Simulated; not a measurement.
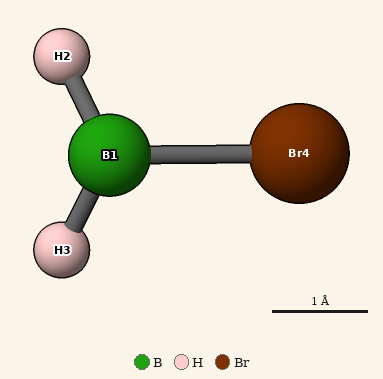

Figure 1. The structure as given in the input (ball-and-stick view, seen on its broad side; atoms are numbered from 1 in the order of the input). Bond lengths as drawn: B–Br 2.03 Å and B–H 1.20 Å.

Geometry relaxation of BH₂Br

System: BH₂Br.
Method: RKS PBE0-D4/def2-TZVP.

Figures and captions count atoms from 1; the log counts them from 0 in places.

### Input
```yaml
crystal:
  periodic: [false, false, false]
  atoms:
    - {symbol: B, position_ang: [-0.118337, -0.785072, 0.120733]}
    - {symbol: H, position_ang: [-0.483306, -1.322833, -0.889623]}
    - {symbol: H, position_ang: [-0.796856, -0.970451, 1.094620]}
    - {symbol: Br, position_ang: [1.828723, -1.198206, 0.501674]}
basis:
  gaussian: {orbitals: def2-TZVP}
hamiltonian: {xc: pbe0, dispersion: d4}
relax: {f_tol: 0.005, max_steps: 200}
```

Run as:
```bash
dft run in.yaml --threads 4 --pin off --events-out ev --progress --plain --max-ram 9574MiB
```

### Output
```
Functional definition: PBE0
  name "PBE0"
  cite "Adamo & Barone, J. Chem. Phys. 110, 6158 (1999) doi:10.1063/1.478522"
  cite "Perdew, Burke & Ernzerhof, Phys. Rev. Lett. 77, 3865 (1996) doi:10.1103/PhysRevLett.77.3865"
  parent pbe
  parameter a = 0.25
  parameter kappa = 0.804
  parameter beta = 0.06672455060314922
  exchange = (1 - a)*pbe_x(kappa = kappa, mu = beta*pi^2/3) + a*exact_x
  correlation = pbe_c(beta = beta)
670 factors; their error is unknown
mean field evaluation 1: about -70744.5847 eV, gradient 1.5e1 eV
mean field evaluation 2: about -70744.6168 eV, gradient 1.5e1 eV
mean field evaluation 4: about -70745.2880 eV, gradient 6.9e-1 eV
mean field evaluation 8: about -70745.7222 eV, gradient 4.1e-1 eV
mean field evaluation 16: about -70745.7223 eV, gradient 1.4e-5 eV
mean field -70745.72232223 eV, -2599.8573421690 hartree, gradient 1.4e-5 eV, S^2 0.000000; 0 other end points of the search recorded, 0 dependent functions left out
the calculation of the forces begins
reference -70745.72234720 eV, -2599.8573430868 hartree; 21, 21 occupied and 70, 70 virtual orbitals, 670 factors
relax step   1: F+E_penalty+E_count = -70745.75924427 eV  Δ(F+E_penalty+E_count) = +0.000e0 eV  max|allowed force component| = 3.462e0 eV/Å  Δτ_max = 0.0000 Å  (25 SCF iters, accepted)
these checks for a lower state are left out or cut short: starts, cluster_reference, orbital_swaps, neighbouring_geometries, increment
670 factors; their error is unknown
mean field -70746.35302086 eV, -2599.8805199161 hartree, gradient 1.7e-5 eV, S^2 0.000000; 0 other end points of the search recorded, 0 dependent functions left out
the calculation of the forces begins
reference -70746.35304569 eV, -2599.8805208287 hartree; 21, 21 occupied and 70, 70 virtual orbitals, 670 factors
relax step   2: F+E_penalty+E_count = -70746.38992660 eV  Δ(F+E_penalty+E_count) = -6.307e-1 eV  max|allowed force component| = 1.189e0 eV/Å  Δτ_max = 0.1949 Å  (35 SCF iters, accepted)
these checks for a lower state are left out or cut short: starts, cluster_reference, orbital_swaps, neighbouring_geometries, increment
670 factors; their error is unknown
mean field -70746.44190383 eV, -2599.8837863051 hartree, gradient 2.0e-5 eV, S^2 0.000000; 0 other end points of the search recorded, 0 dependent functions left out
the calculation of the forces begins
reference -70746.44192862 eV, -2599.8837872163 hartree; 21, 21 occupied and 70, 70 virtual orbitals, 670 factors
relax step   3: F+E_penalty+E_count = -70746.47886999 eV  Δ(F+E_penalty+E_count) = -8.894e-2 eV  max|allowed force component| = 1.143e0 eV/Å  Δτ_max = 0.0852 Å  (28 SCF iters, accepted)
these checks for a lower state are left out or cut short: starts, cluster_reference, orbital_swaps, neighbouring_geometries, increment
670 factors; their error is unknown
mean field evaluation 32: about -70746.0269 eV, gradient 1.9e0 eV
mean field -70746.46584018 eV, -2599.8846659497 hartree, gradient 1.6e-5 eV, S^2 0.000000; 0 other end points of the search recorded, 0 dependent functions left out
the calculation of the forces begins
reference -70746.46586488 eV, -2599.8846668575 hartree; 21, 21 occupied and 70, 70 virtual orbitals, 670 factors
relax step   4: F+E_penalty+E_count = -70746.50283575 eV  Δ(F+E_penalty+E_count) = -2.397e-2 eV  max|allowed force component| = 2.481e-1 eV/Å  Δτ_max = 0.0190 Å  (28 SCF iters, accepted)
these checks for a lower state are left out or cut short: starts, cluster_reference, orbital_swaps, neighbouring_geometries, increment
670 factors; their error is unknown
mean field -70746.46699164 eV, -2599.8847082650 hartree, gradient 1.6e-5 eV, S^2 0.000000; 0 other end points of the search recorded, 0 dependent functions left out
the calculation of the forces begins
reference -70746.46701630 eV, -2599.8847091713 hartree; 21, 21 occupied and 70, 70 virtual orbitals, 670 factors
relax step   5: F+E_penalty+E_count = -70746.50400713 eV  Δ(F+E_penalty+E_count) = -1.171e-3 eV  max|allowed force component| = 1.283e-2 eV/Å  Δτ_max = 0.0064 Å  (29 SCF iters, accepted)
these checks for a lower state are left out or cut short: starts, cluster_reference, orbital_swaps, neighbouring_geometries, increment
670 factors; their error is unknown
mean field -70746.46700948 eV, -2599.8847089209 hartree, gradient 1.6e-5 eV, S^2 0.000000; 0 other end points of the search recorded, 0 dependent functions left out
the calculation of the forces begins
reference -70746.46703414 eV, -2599.8847098271 hartree; 21, 21 occupied and 70, 70 virtual orbitals, 670 factors
relax step   6: F+E_penalty+E_count = -70746.50402355 eV  Δ(F+E_penalty+E_count) = -1.642e-5 eV  max|allowed force component| = 2.145e-3 eV/Å  Δτ_max = 0.0009 Å  (30 SCF iters, accepted)
670 factors; their error is unknown
mean field evaluation 64: about -70746.0343 eV, gradient 1.3e-1 eV
```

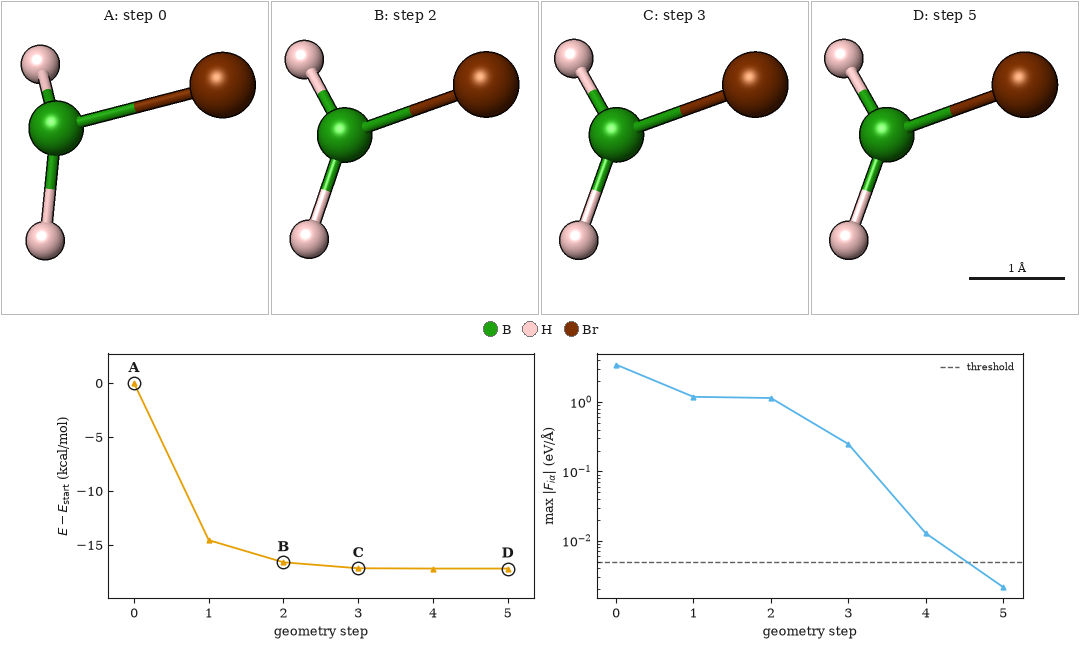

Figure 2. Frames of the relaxation (ball-and-stick view, seen at a tilt) above the curves, on which the letters mark them (the first geometry is step 0 here and step 1 in the log).

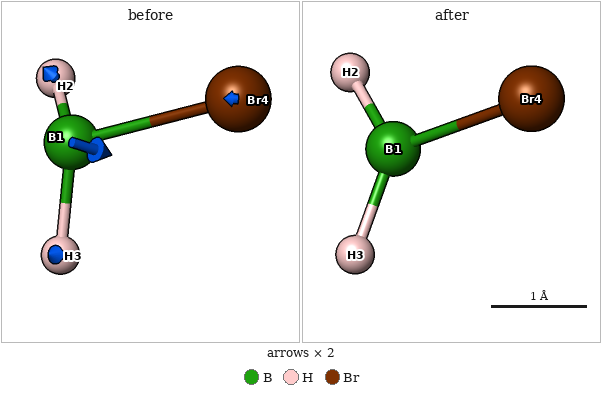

Figure 3. Before (left) and after (right) the relaxation, at one scale (ball-and-stick view, seen at a tilt). The blue arrows give the displacements, magnified 2 times. The atom that moves furthest after the best rigid fit is B1 (0.28 Å). By element the largest moves are B 0.28 Å, H 0.11 Å, Br 0.08 Å. Distances before and after: B1–Br4 2.027 → 1.891 Å, B1–H2 1.201 → 1.189 Å. Among the angles that change: H2–B1–H3 116.2° → 124.4°, H2–B1–Br4 111.0° → 117.8°. Over 5 geometry steps the energy falls by 17.2 kcal/mol. The largest force component goes from 3.5 to 0.0021 eV/Å. (Atoms are counted from 1 in the order of the input.)

```
mean field -70746.46700948 eV, -2599.8847089209 hartree, gradient 1.6e-5 eV, S^2 0.000000; 1 other end points of the search recorded, 0 dependent functions left out
the calculation of the forces begins
reference -70746.46703414 eV, -2599.8847098271 hartree; 21, 21 occupied and 70, 70 virtual orbitals, 670 factors
Total energy: -70746.50404821 eV, -2599.8860700691 hartree
Atom 0 at    -0.085301    -1.061801     0.175078 Å, force     0.002105    -0.000076     0.000346 eV/Å
Atom 1 at    -0.470338    -1.222640    -0.937832 Å, force    -0.001677     0.000391     0.001692 eV/Å
Atom 2 at    -0.793543    -0.859346     1.107868 Å, force    -0.001071    -0.000290    -0.002145 eV/Å
Atom 3 at     1.779406    -1.132775     0.482291 Å, force     0.000643    -0.000026     0.000106 eV/Å
Dipole moment:    -0.111304     0.004236    -0.018337 e Å
```

### Trajectory as extended XYZ (Å, eV, eV/Å), 6 frames, from step=1 to step=6
```
4
Properties=species:S:1:pos:R:3:forces:R:3 step=1 energy=-70745.75924
B    -0.1183   -0.7851    0.1207    1.4443  -3.4625   0.8428
H    -0.4833   -1.3228   -0.8896    0.0948   1.2135  -0.3767
H    -0.7969   -0.9705    1.0946    0.0423   1.2727  -0.0430
Br    1.8287   -1.1982    0.5017   -1.5814   0.9763  -0.4231
4
Properties=species:S:1:pos:R:3:forces:R:3 step=2 energy=-70746.38993
B    -0.0798   -0.9720    0.1600    0.0982  -1.1894   0.2266
H    -0.4955   -1.2591   -0.9484    0.3569   0.5246   0.4731
H    -0.8227   -0.8914    1.1220    0.5096   0.3532  -0.4921
Br    1.8283   -1.1541    0.4938   -0.9647   0.3117  -0.2077
4
Properties=species:S:1:pos:R:3:forces:R:3 step=3 energy=-70746.47887
B    -0.1064   -1.0524    0.1701    1.1427  -0.1387   0.2052
H    -0.4683   -1.2235   -0.9243   -0.2007  -0.0420  -0.5430
H    -0.7876   -0.8646    1.0967   -0.3558   0.1324   0.4390
Br    1.7926   -1.1361    0.4850   -0.5862   0.0482  -0.1012
4
Properties=species:S:1:pos:R:3:forces:R:3 step=4 energy=-70746.50284
B    -0.0903   -1.0614    0.1742    0.2481  -0.0120   0.0413
H    -0.4706   -1.2226   -0.9378   -0.0219  -0.0048  -0.0431
H    -0.7938   -0.8594    1.1078   -0.0340   0.0088   0.0336
Br    1.7849   -1.1332    0.4832   -0.1923   0.0079  -0.0318
4
Properties=species:S:1:pos:R:3:forces:R:3 step=5 energy=-70746.50401
B    -0.0857   -1.0615    0.1750   -0.0006  -0.0035   0.0005
H    -0.4696   -1.2229   -0.9383   -0.0071   0.0026   0.0047
H    -0.7930   -0.8594    1.1086   -0.0052   0.0005  -0.0072
Br    1.7786   -1.1328    0.4822    0.0128   0.0003   0.0020
4
Properties=species:S:1:pos:R:3:forces:R:3 step=6 energy=-70746.50402
B    -0.0853   -1.0618    0.1751    0.0021  -0.0001   0.0003
H    -0.4703   -1.2226   -0.9378   -0.0017   0.0004   0.0017
H    -0.7935   -0.8593    1.1079   -0.0011  -0.0003  -0.0021
Br    1.7794   -1.1328    0.4823    0.0006   0.0000   0.0001
```

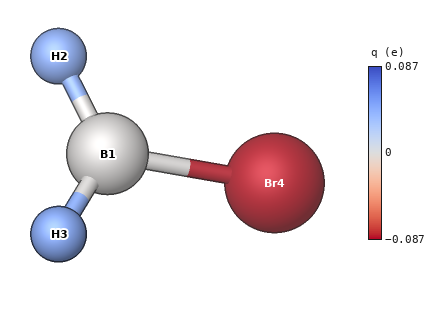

Figure 4. Mulliken charges, as the colour of each atom (ball-and-stick view, seen at a tilt; atoms are numbered from 1 in the order of the input; Mulliken charges depend strongly on the basis). By element: B 0.00, H +0.04 and Br −0.08 e.

### Results in brief

| quantity | value |
| --- | --- |
| outcome | converged |
| total energy | −70746.5040 eV |
| mean-field energy | −70746.4670 eV |
| dispersion energy | −0.0370 eV |
| SCF solution under orbital rotations | stable |
| largest force (length of the vector) at the end | 0.002 eV/Å |
| dipole moment | 0.54 D |
| hardware | 4 threads of Intel Xeon, 31 GiB of memory available, shared host |
| wall time | 2.2 s (CPU time 7.1 s) |
| peak memory | 0.39 GiB |
